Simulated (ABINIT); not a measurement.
# AlPO4 (P2_1): G0W0 with ABINIT, start to end, part 2 of 3

Wanted: ground state, empty states, screening and self-energy for AlPO4 (P2_1).

ABINIT 10.8.3; LDA and many-body steps on it, plane waves. Known limits of the many-body steps: not at the basis limit; coarse k mesh.

So far. Step 2 (Ground state): The gap is direct, at Γ.

## (3) Bands along the symmetry lines

Level of this step: DFT, LDA, plane waves, norm-conserving pseudopotentials (ABINIT).

The cheap functional maps the bands first; the places of the edges decide which points the dearer methods must see.

Contents of run.abi:

```
acell 3*1.0 Angstrom
rprim 
  4.981947676800 0.000000000000 0.000000000000
  0.000000000000 8.271286500000 0.000000000000
  -2.419651354900 0.000000000000 4.445200511600
ntypat 3
znucl 13 15 8
natom 12
typat 1 1 2 2 3 3 3 3 3 3 3 3
xred 
  0.420469880000 0.932133480000 0.654583590000
  0.579530120000 0.432133480000 0.345416410000
  0.252002900000 0.558387370000 0.689616280000
  0.747997100000 0.058387370000 0.310383720000
  0.434498390000 0.445845930000 0.596029410000
  0.565501610000 0.945845930000 0.403970590000
  0.912471040000 0.544283100000 0.470576670000
  0.087528960000 0.044283100000 0.529423330000
  0.350937910000 0.731688160000 0.690768960000
  0.649062090000 0.231688160000 0.309231040000
  0.691226500000 0.010961970000 0.997252920000
  0.308773500000 0.510961970000 0.002747080000
pp_dirpath "pseudos"
pseudos "Al.upf, P.upf, O.upf"
ecut 36
iscf -2
irdden 1
kptopt 0
nkpt 41
kpt 
  0.00000000 0.00000000 0.00000000
  0.00000000 0.12500000 0.00000000
  0.00000000 0.25000000 0.00000000
  0.00000000 0.37500000 0.00000000
  0.00000000 0.50000000 0.00000000
  0.00000000 0.50000000 0.12500000
  0.00000000 0.50000000 0.25000000
  0.00000000 0.50000000 0.37500000
  0.00000000 0.50000000 0.50000000
  0.00000000 0.37500000 0.50000000
  0.00000000 0.25000000 0.50000000
  0.00000000 0.12500000 0.50000000
  0.00000000 0.00000000 0.50000000
  0.00000000 0.00000000 0.37500000
  0.00000000 0.00000000 0.25000000
  0.00000000 0.00000000 0.12500000
  0.00000000 0.00000000 0.00000000
  -0.12500000 0.00000000 0.12500000
  -0.25000000 0.00000000 0.25000000
  -0.37500000 0.00000000 0.37500000
  -0.50000000 0.00000000 0.50000000
  -0.50000000 0.12500000 0.50000000
  -0.50000000 0.25000000 0.50000000
  -0.50000000 0.37500000 0.50000000
  -0.50000000 0.50000000 0.50000000
  -0.37500000 0.50000000 0.37500000
  -0.25000000 0.50000000 0.25000000
  -0.12500000 0.50000000 0.12500000
  0.00000000 0.50000000 0.00000000
  -0.12500000 0.50000000 0.00000000
  -0.25000000 0.50000000 0.00000000
  -0.37500000 0.50000000 0.00000000
  -0.50000000 0.50000000 0.00000000
  -0.50000000 0.37500000 0.00000000
  -0.50000000 0.25000000 0.00000000
  -0.50000000 0.12500000 0.00000000
  -0.50000000 0.00000000 0.00000000
  -0.37500000 0.00000000 0.00000000
  -0.25000000 0.00000000 0.00000000
  -0.12500000 0.00000000 0.00000000
  0.00000000 0.00000000 0.00000000
istwfk *1
nband 47
nbdbuf 10
tolwfr 1e-07
nstep 50
prtwf 0
prtvol 0
indata_prefix "in"
outdata_prefix "out"
tmpdata_prefix "tmp"
```

Run with:

```console
$ OMP_NUM_THREADS=1 mpirun -n 4 abinit run.abi > log
```

Numbers of over 12 decimals in the logs are rounded to 6 here.

Output:

```text
.Version 10.8.3 of ABINIT. v10.8.2 released Aug 2026.

 Symmetries : space group P2_1 (#  4); Bravais mP (primitive monocl.)
[... echo of the input left out ...]
== DATASET  1 ==================================================================
-   mpi_nproc: 4, omp_nthreads: 1 (-1 if OMP is not activated)

--- !DatasetInfo
iteration_state: {dtset: 1, }
dimensions: {natom: 12, nkpt: 41, mband: 47, nsppol: 1, nspinor: 1, nspden: 1, mpw: 12792, }
cutoff_energies: {ecut:  36.0, pawecutdg:  -1.0, }
electrons: {nelect:   6.40000000E+01, charge:   0.00000000E+00, occopt:   1.00000000E+00, tsmear:   1.00000000E-02, }

 Real(R)+Recip(G) space primitive vectors, cartesian coordinates (Bohr,Bohr^-1):
 R(1)=  9.4145167  0.0000000  0.0000000  G(1)=  0.1062189  0.0000000  0.0578180
 R(2)=  0.0000000 15.6304662  0.0000000  G(2)=  0.0000000  0.0639776  0.0000000
 R(3)= -4.5724784  0.0000000  8.4002115  G(3)=  0.0000000  0.0000000  0.1190446
 Unit cell volume ucvol=  1.2361187E+03 bohr^3
 Angles (23,13,12)=  9.00000000E+01  1.18560733E+02  9.00000000E+01 degrees

 getcut: wavevector=  0.0000  0.0000  0.0000  ngfft=  54  90  54
         ecut(hartree)=     36.000   => boxcut(ratio)=   2.09059

--- Pseudopotential description ------------------------------------------------
- Al Generated using ONCVPSP code by D. R. Hamann
- 13.00000   3.00000  180309                  znucl, zion, pspdat
12 -1012 2 -1 1854                            pspcod,pspxc,lmax,lloc,mmax
     nproj     2     2     2
  pspatm : epsatm=    0.57439143
         --- l  ekb(1:nproj) -->
             0    5.725870    0.726131
             1    6.190420    0.914022
             2   -4.229503   -0.925599
 pspatm: atomic psp has been read  and splines computed

- P Generated using ONCVPSP code by D. R. Hamann
- 15.00000   5.00000  180309                  znucl, zion, pspdat
12 -1012 2 -1 1298                            pspcod,pspxc,lmax,lloc,mmax
     nproj     2     2     2
  pspatm : epsatm=    7.03163270
         --- l  ekb(1:nproj) -->
[...]
pspatm: atomic psp has been read  and splines computed

- O Generated using ONCVPSP code by D. R. Hamann
-  8.00000   6.00000  201201                  znucl, zion, pspdat
12 -1012 2 -1 926                             pspcod,pspxc,lmax,lloc,mmax
     nproj     2     2     1
  pspatm : epsatm=    6.27558587
         --- l  ekb(1:nproj) -->
[...]
2   -1.033686
 pspatm: atomic psp has been read  and splines computed

--------------------------------------------------------------------------------

================================================================================
 prteigrs : about to open file out_EIG
 Non-SCF case, kpt    1 (  0.00000  0.00000  0.00000), residuals and eigenvalues=
  7.50E-08  5.93E-08  7.31E-08  6.70E-08  6.58E-08  7.97E-08  5.52E-08  6.05E-08
[...]
--- !ResultsGS
iteration_state: {dtset: 1, }
comment   : Summary of ground state results
lattice_vectors:
- [  9.4145167,   0.0000000,   0.0000000, ]
- [  0.0000000,  15.6304662,   0.0000000, ]
- [ -4.5724784,   0.0000000,   8.4002115, ]
lattice_lengths: [   9.41452,   15.63047,    9.56405, ]
lattice_angles: [ 90.000, 118.561,  90.000, ] # degrees, (23, 13, 12)
lattice_volume:   1.2361187E+03
convergence: {deltae:  0.000E+00, res2:  0.000E+00, residm:  9.995E-08, diffor:  0.000E+00, }
etotal    :  -1.51249568E+02
entropy   :   0.00000000E+00
fermie    :  -3.69475815E-02
cartesian_stress_tensor: null
pressure_GPa: null
xred      :
- [  4.2047E-01,   9.3213E-01,   6.5458E-01, Al]
- [  5.7953E-01,   4.3213E-01,   3.4542E-01, Al]
- [  2.5200E-01,   5.5839E-01,   6.8962E-01,  P]
- [  7.4800E-01,   5.8387E-02,   3.1038E-01,  P]
- [  4.3450E-01,   4.4585E-01,   5.9603E-01,  O]
- [  5.6550E-01,   9.4585E-01,   4.0397E-01,  O]
- [  9.1247E-01,   5.4428E-01,   4.7058E-01,  O]
[...]
- [  6.9123E-01,   1.0962E-02,   9.9725E-01,  O]
- [  3.0877E-01,   5.1096E-01,   2.7471E-03,  O]
cartesian_forces: null
force_length_stats: {min: null, max: null, mean: null, }

 Integrated electronic density in atomic spheres:
 ------------------------------------------------
 Atom  Sphere_radius  Integrated_density
[...]
================================================================================

 ----iterations are completed or convergence reached----

 Mean square residual over all n,k,spin=   60.995E-09; max=  99.954E-09
 reduced coordinates (array xred) for   12 atoms
[...]
0.691226500000      0.010961970000      0.997252920000
       0.308773500000      0.510961970000      0.002747080000

 cartesian coordinates (angstrom) at end:
    1      0.510895     7.709943     2.909755
    2      2.051401     3.574300     1.535445
    3     -0.413166     4.618582     3.065483
[...]
11      1.030650     0.090670     4.432989
   12      1.531646     4.226313     0.012211
 length scales=  1.889726125908  1.889726125908  1.889726125908 bohr
              =  1.000000000000  1.000000000000  1.000000000000 angstroms
 prteigrs : about to open file out_EIG
 Eigenvalues (hartree) for nkpt=  41  k points:
 kpt#   1, nband= 47, wtk=  1.00000, kpt=  0.0000  0.0000  0.0000 (reduced coord)
[...]
kpt#   2, nband= 47, wtk=  1.00000, kpt=  0.0000  0.1250  0.0000 (reduced coord)
[...]
kpt#   3, nband= 47, wtk=  1.00000, kpt=  0.0000  0.2500  0.0000 (reduced coord)
[...]
kpt#  40, nband= 47, wtk=  1.00000, kpt= -0.1250  0.0000  0.0000 (reduced coord)
[...]
0.34415    0.35386    0.37307    0.37618    0.38960    0.40008    0.42808
 kpt#  41, nband= 47, wtk=  1.00000, kpt=  0.0000  0.0000  0.0000 (reduced coord)
[...]
-0.10682   -0.10605   -0.07450   -0.05943   -0.05542   -0.04837   -0.04163   -0.03695
   0.16588    0.24903    0.26884    0.29074    0.29192    0.30806    0.32460    0.33789
   0.34663    0.35413    0.37761    0.38283    0.38920    0.40451    0.42863

== END DATASET(S) ==============================================================
================================================================================

 -outvars: echo values of variables after computation  --------
            nband          47
             nkpt          41
          spgroup           4
 [... the other variables as echoed above ...]

 Calculation completed.
```

Elapsed: 3.2 min, on 4 MPI ranks of Arm Neoverse V1, shared host; peak memory 0.74 GiB.

Numbers from this step:

```yaml
gap: 5.519 eV
k_of_the_valence_top: 0, 0, 0.125
k_of_the_conduction_bottom: 0, 0, 0
least_direct_gap: 5.519 eV
```

The gap is 5.519 eV, −0.001 eV from the run before at this level.

The electronic bands at the labelled points (eV, zero at the top of the highest filled band):

```
point  band 29  band 30  band 31  band 32  band 33  band 34  band 35  band 36
    Γ    -0.50    -0.31    -0.13     0.00     5.52     7.78     8.32     8.92
    Z    -0.33    -0.33    -0.23    -0.23     6.35     6.35     8.84     8.84
    D    -0.53    -0.53    -0.29    -0.29     7.97     7.97     8.50     8.50
    B    -0.60    -0.56    -0.45     0.00     7.76     7.88     8.77     8.92
    Γ    -0.50    -0.31    -0.13     0.00     5.52     7.78     8.32     8.92
    A    -0.54    -0.54    -0.46    -0.06     7.83     8.13     8.58     9.09
    E    -0.54    -0.54    -0.31    -0.31     8.14     8.14     8.49     8.49
    Z    -0.33    -0.33    -0.23    -0.23     6.35     6.35     8.84     8.84
   C2    -0.47    -0.47    -0.39    -0.39     7.96     7.96     8.69     8.69
   Y2    -0.59    -0.55    -0.33    -0.20     7.71     7.91     8.95     9.21
    Γ    -0.50    -0.31    -0.13     0.00     5.52     7.78     8.32     8.92
```

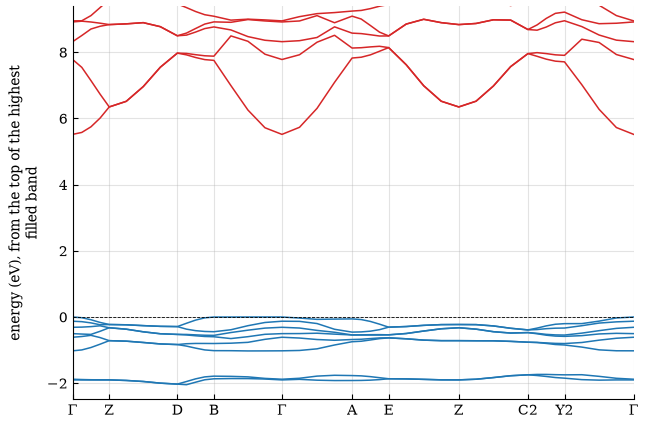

Electronic bands along the path; lines of filled and empty bands in two colours.

## (4) Empty states on the mesh, 2×1×2 mesh, 348 bands

The sums over transitions need many empty states on a uniform mesh; this step solves for them.

Contents of run.abi:

```
acell 3*1.0 Angstrom
rprim 
  4.981947676800 0.000000000000 0.000000000000
  0.000000000000 8.271286500000 0.000000000000
  -2.419651354900 0.000000000000 4.445200511600
ntypat 3
znucl 13 15 8
natom 12
typat 1 1 2 2 3 3 3 3 3 3 3 3
xred 
  0.420469880000 0.932133480000 0.654583590000
  0.579530120000 0.432133480000 0.345416410000
  0.252002900000 0.558387370000 0.689616280000
  0.747997100000 0.058387370000 0.310383720000
  0.434498390000 0.445845930000 0.596029410000
  0.565501610000 0.945845930000 0.403970590000
  0.912471040000 0.544283100000 0.470576670000
  0.087528960000 0.044283100000 0.529423330000
  0.350937910000 0.731688160000 0.690768960000
  0.649062090000 0.231688160000 0.309231040000
  0.691226500000 0.010961970000 0.997252920000
  0.308773500000 0.510961970000 0.002747080000
pp_dirpath "pseudos"
pseudos "Al.upf, P.upf, O.upf"
ecut 36
ngkpt 2 1 2
nshiftk 1
shiftk 0 0 0
kptopt 1
chksymbreak 0
iscf -2
irdden 1
istwfk *1
nband 348
nbdbuf 30
tolwfr 1e-09
nstep 60
prtvol 0
indata_prefix "in"
outdata_prefix "out"
tmpdata_prefix "tmp"
```

Output:

```text
.Version 10.8.3 of ABINIT. v10.8.2 released Aug 2026.

 Symmetries : space group P2_1 (#  4); Bravais mP (primitive monocl.)
[... echo of the input left out ...]
== DATASET  1 ==================================================================
-   mpi_nproc: 4, omp_nthreads: 1 (-1 if OMP is not activated)

--- !DatasetInfo
iteration_state: {dtset: 1, }
dimensions: {natom: 12, nkpt: 4, mband: 348, nsppol: 1, nspinor: 1, nspden: 1, mpw: 12766, }
cutoff_energies: {ecut:  36.0, pawecutdg:  -1.0, }
electrons: {nelect:   6.40000000E+01, charge:   0.00000000E+00, occopt:   1.00000000E+00, tsmear:   1.00000000E-02, }

 Real(R)+Recip(G) space primitive vectors, cartesian coordinates (Bohr,Bohr^-1):
 R(1)=  9.4145167  0.0000000  0.0000000  G(1)=  0.1062189  0.0000000  0.0578180
 R(2)=  0.0000000 15.6304662  0.0000000  G(2)=  0.0000000  0.0639776  0.0000000
 R(3)= -4.5724784  0.0000000  8.4002115  G(3)=  0.0000000  0.0000000  0.1190446
 Unit cell volume ucvol=  1.2361187E+03 bohr^3
 Angles (23,13,12)=  9.00000000E+01  1.18560733E+02  9.00000000E+01 degrees

 getcut: wavevector=  0.0000  0.0000  0.0000  ngfft=  54  90  54
         ecut(hartree)=     36.000   => boxcut(ratio)=   2.09059

--- Pseudopotential description ------------------------------------------------
- Al Generated using ONCVPSP code by D. R. Hamann
- 13.00000   3.00000  180309                  znucl, zion, pspdat
12 -1012 2 -1 1854                            pspcod,pspxc,lmax,lloc,mmax
     nproj     2     2     2
  pspatm : epsatm=    0.57439143
         --- l  ekb(1:nproj) -->
             0    5.725870    0.726131
             1    6.190420    0.914022
             2   -4.229503   -0.925599
 pspatm: atomic psp has been read  and splines computed

- P Generated using ONCVPSP code by D. R. Hamann
- 15.00000   5.00000  180309                  znucl, zion, pspdat
12 -1012 2 -1 1298                            pspcod,pspxc,lmax,lloc,mmax
     nproj     2     2     2
  pspatm : epsatm=    7.03163270
         --- l  ekb(1:nproj) -->
[...]
pspatm: atomic psp has been read  and splines computed

- O Generated using ONCVPSP code by D. R. Hamann
-  8.00000   6.00000  201201                  znucl, zion, pspdat
12 -1012 2 -1 926                             pspcod,pspxc,lmax,lloc,mmax
     nproj     2     2     1
  pspatm : epsatm=    6.27558587
         --- l  ekb(1:nproj) -->
[...]
2   -1.033686
 pspatm: atomic psp has been read  and splines computed

--------------------------------------------------------------------------------

================================================================================
 prteigrs : about to open file out_EIG
 Non-SCF case, kpt    1 (  0.00000  0.00000  0.00000), residuals and eigenvalues=
  2.02E-10  2.84E-10  2.61E-10  4.73E-10  2.41E-10  2.13E-10  1.88E-10  8.96E-10
[...]
4.31E-04  1.04E-03  7.94E-04  1.29E-03
 -7.7710E-01 -7.7092E-01 -6.8490E-01 -6.7283E-01 -6.7173E-01 -6.7165E-01
 -6.7064E-01 -6.7042E-01 -3.8065E-01 -3.4338E-01 -2.7682E-01 -2.5455E-01
 -2.5077E-01 -2.4574E-01 -2.4545E-01 -2.3776E-01 -1.4858E-01 -1.3885E-01
[...]
2.8364E+00  2.8470E+00  2.8557E+00  2.8621E+00  2.8625E+00  2.8712E+00
  2.8773E+00  2.8885E+00  2.8949E+00  2.8994E+00  2.9043E+00  2.9203E+00
 prteigrs : prtvol=0 or 1, do not print more k-points.

--- !ResultsGS
iteration_state: {dtset: 1, }
comment   : Summary of ground state results
lattice_vectors:
- [  9.4145167,   0.0000000,   0.0000000, ]
- [  0.0000000,  15.6304662,   0.0000000, ]
- [ -4.5724784,   0.0000000,   8.4002115, ]
lattice_lengths: [   9.41452,   15.63047,    9.56405, ]
lattice_angles: [ 90.000, 118.561,  90.000, ] # degrees, (23, 13, 12)
lattice_volume:   1.2361187E+03
convergence: {deltae:  0.000E+00, res2:  0.000E+00, residm:  9.972E-10, diffor:  0.000E+00, }
etotal    :  -1.51249568E+02
entropy   :   0.00000000E+00
fermie    :  -3.69475815E-02
cartesian_stress_tensor: null
pressure_GPa: null
xred      :
- [  4.2047E-01,   9.3213E-01,   6.5458E-01, Al]
- [  5.7953E-01,   4.3213E-01,   3.4542E-01, Al]
- [  2.5200E-01,   5.5839E-01,   6.8962E-01,  P]
- [  7.4800E-01,   5.8387E-02,   3.1038E-01,  P]
- [  4.3450E-01,   4.4585E-01,   5.9603E-01,  O]
- [  5.6550E-01,   9.4585E-01,   4.0397E-01,  O]
- [  9.1247E-01,   5.4428E-01,   4.7058E-01,  O]
[...]
- [  6.9123E-01,   1.0962E-02,   9.9725E-01,  O]
- [  3.0877E-01,   5.1096E-01,   2.7471E-03,  O]
cartesian_forces: null
force_length_stats: {min: null, max: null, mean: null, }

 Integrated electronic density in atomic spheres:
 ------------------------------------------------
 Atom  Sphere_radius  Integrated_density
[...]
================================================================================

 ----iterations are completed or convergence reached----

 Mean square residual over all n,k,spin=   45.710E-11; max=  99.724E-11
 reduced coordinates (array xred) for   12 atoms
[...]
0.691226500000      0.010961970000      0.997252920000
       0.308773500000      0.510961970000      0.002747080000

 cartesian coordinates (angstrom) at end:
    1      0.510895     7.709943     2.909755
    2      2.051401     3.574300     1.535445
[...]
12      1.531646     4.226313     0.012211
 length scales=  1.889726125908  1.889726125908  1.889726125908 bohr
              =  1.000000000000  1.000000000000  1.000000000000 angstroms
 prteigrs : about to open file out_EIG
 Eigenvalues (hartree) for nkpt=   4  k points:
 kpt#   1, nband=348, wtk=  0.25000, kpt=  0.0000  0.0000  0.0000 (reduced coord)
[...]
2.77143    2.78147    2.79201    2.80370    2.80498    2.81698    2.82787    2.83327
   2.83645    2.84699    2.85575    2.86209    2.86245    2.87117    2.87733    2.88854
   2.89486    2.89942    2.90427    2.92026
 prteigrs : prtvol=0 or 1, do not print more k-points.

== END DATASET(S) ==============================================================
================================================================================

 -outvars: echo values of variables after computation  --------
            nband         348
             nkpt           4
          spgroup           4
 [... the other variables as echoed above ...]

 Calculation completed.
```

Wall time 5.6 min (4 MPI ranks); peak memory 0.69 GiB.

This step gave:

```yaml
gap: 5.519 eV
k_of_the_valence_top: 0, 0, 0
k_of_the_conduction_bottom: 0, 0, 0
least_direct_gap: 5.519 eV
k_points_computed: 4
lowest_point_of_the_top_converged_band_above_the_valence_top: 74.3804 eV
```

On this mesh the gap is 5.519 eV.

## (5) Screening, 2×1×2 mesh, 318 bands, screening to 106.1 eV

The RPA dielectric matrix is built and inverted for each q.

This step: RPA screening on LDA, plane waves, norm-conserving pseudopotentials.

Edit run.abi of step 4 so:

```diff
@@ -30,10 +30,11 @@
 chksymbreak 0
-iscf -2
-irdden 1
 istwfk *1
-nband 348
-nbdbuf 30
-tolwfr 1e-09
-nstep 60
-prtvol 0
+occopt 1
+irdwfk 1
+optdriver 3
+nband 318
+ecuteps 3.9
+inclvkb 2
+awtr 1
+symchi 1
 indata_prefix "in"
```

Output:

```text
.Version 10.8.3 of ABINIT. v10.8.2 released Aug 2026.

 Symmetries : space group P2_1 (#  4); Bravais mP (primitive monocl.)
[... echo of the input left out ...]
== DATASET  1 ==================================================================
-   mpi_nproc: 4, omp_nthreads: 1 (-1 if OMP is not activated)

--- !DatasetInfo
iteration_state: {dtset: 1, }
dimensions: {natom: 12, nkpt: 4, mband: 318, nsppol: 1, nspinor: 1, nspden: 1, mpw: 12766, }
cutoff_energies: {ecut:  36.0, pawecutdg:  -1.0, }
electrons: {nelect:   6.40000000E+01, charge:   0.00000000E+00, occopt:   1.00000000E+00, tsmear:   1.00000000E-02, }

 SCREENING: Calculation of the susceptibility and dielectric matrices

 Based on a program developped by R.W. Godby, V. Olevano, G. Onida, and L. Reining.
 Incorporated in ABINIT by V. Olevano, G.-M. Rignanese, and M. Torrent.
.Using double precision arithmetic ; gwpc =  8

[... cell and pseudopotentials left out ...]
--------------------------------------------------------------------------------

 ==== K-mesh for the wavefunctions ====
 Number of points in the irreducible wedge :     4
[... list of points left out ...]
 Together with  2 symmetry operations and time-reversal symmetry
 yields     4 points in the full Brillouin Zone.

 ==== Q-mesh for the screening function ====
 Number of points in the irreducible wedge :     4
[... list of points left out ...]
 Together with  2 symmetry operations and time-reversal symmetry
 yields     4 points in the full Brillouin Zone.

 setmesh: FFT mesh size selected  =    30x   60x   32
          total number of points  =        57600

 vcoul_init : cutoff-mode = AUXILIARY_FUNCTION
 q-points for optical limit:   1
     1)      0.000010    0.000020    0.000030

- screening: taking advantage of time-reversal symmetry
- Maximum band index for partially occupied states nbvw = 32
- Remaining bands to be divided among processors   nbcw = 286
- Number of bands treated by each node ~71

 Number of electrons calculated from density =   64.0000; Expected =   64.0000
 average of density, n =  0.051775
 r_s =    1.6644
 omega_plasma =   21.9490 [eV]

 calculating chi0 at frequencies [eV] :
  1    0.000000E+00    0.000000E+00
  2    0.000000E+00    2.194904E+01

--------------------------------------------------------------------------------
  q-point number  1        q = ( 0.000000, 0.000000, 0.000000) [r.l.u.]
--------------------------------------------------------------------------------
[... chi0 elements left out ...]
 For q-point:  0.000010 0.000020 0.000030
  dielectric constant =   2.1191
  dielectric constant without local fields =   2.3260

  Average fulfillment of the sum rule on Im[epsilon] for q-point    1 :     70.71  [%]
[... wings left out ...]
  q-point number  2        q = ( 0.500000, 0.000000, 0.000000) [r.l.u.]
--------------------------------------------------------------------------------
[... chi0 elements left out ...]
  Average fulfillment of the sum rule on Im[epsilon] for q-point    2 :     72.61  [%]

 [... 2 further q-points ...]
```

It took 3.3 min on 4 MPI ranks; peak memory 2.7 GiB.

This step gave:

```yaml
eps_infinity_with_local_fields_on_this_mesh_along_the_program_s_q_direction: 2.119
the_same_without_local_fields: 2.326
plasma_frequency: 21.95 eV
plane_waves_in_the_screening_matrix: 455
```

Local fields lower ε∞ by 9 %. On a Γ-centred mesh this coarse the value itself is usually too large, while a short band sum pulls it down.

[end of part 2 of 3]

[Paths, hosts, dates, memory and timing lines, banners, echoed tables and standing remarks are left out of the program output.]

[Logs are printed without paths, hosts, clocks, repeated set-up lines and the standing remarks that a program may print on its own settings, such as how far it seeks lower states.]

[Runs of the session that timed out or met a known fault of the program may be left out.]

[Hosts, paths, dates, database ids (printed as entryN), source tags and the programs' standing remarks are cut or masked in the printed files.]

[G0W0 gaps are taken among the corrected bands and points alone; a level outside them can change the order at an edge.]

[Where the unnamed code stands beside ABINIT at settings called matched, ABINIT's density can come from a denser mesh and the files from another edition; pairs whose starting gaps differed by over 0.03 eV were left out, so agreement reads better than it is.]
